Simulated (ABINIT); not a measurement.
# Band structure of NaH

NaH, cubic, space group Fm3̄m (No. 225), with a = 4.773 Å. The plot shows bands computed with PBE in ABINIT (a plane-wave cutoff of 1034 eV). Dots are the computed points. Zero is the top of the valence band.

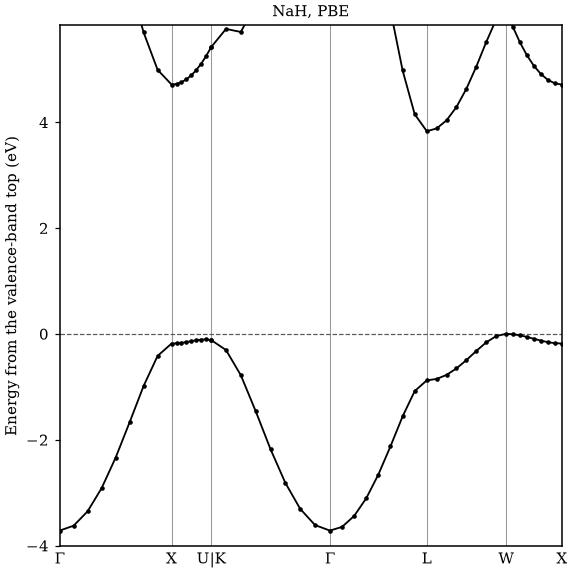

On the lines shown, the highest filled state is at W, the lowest empty one at L. That makes an indirect gap of 3.83 eV. Vertical transitions start at 4.71 eV, at L. The uppermost valence band stands alone and spans 3.7 eV. PBE as a rule gives too small a gap, so the measured one is probably larger.

Wall times in the study that this comes from, which may hold more runs than are used here (ABINIT, PBE, NaH, 2 atoms, cutoff 38 Ha), all on 1 thread of Arm Neoverse V1, shared host:

| run | k-mesh | wall time |
| --- | --- | --- |
| SCF | 8×8×8 | 14 s |
| bands | – | 11 s |

Each time is that of one step. Some steps read the files of earlier runs, which need not all be listed here.
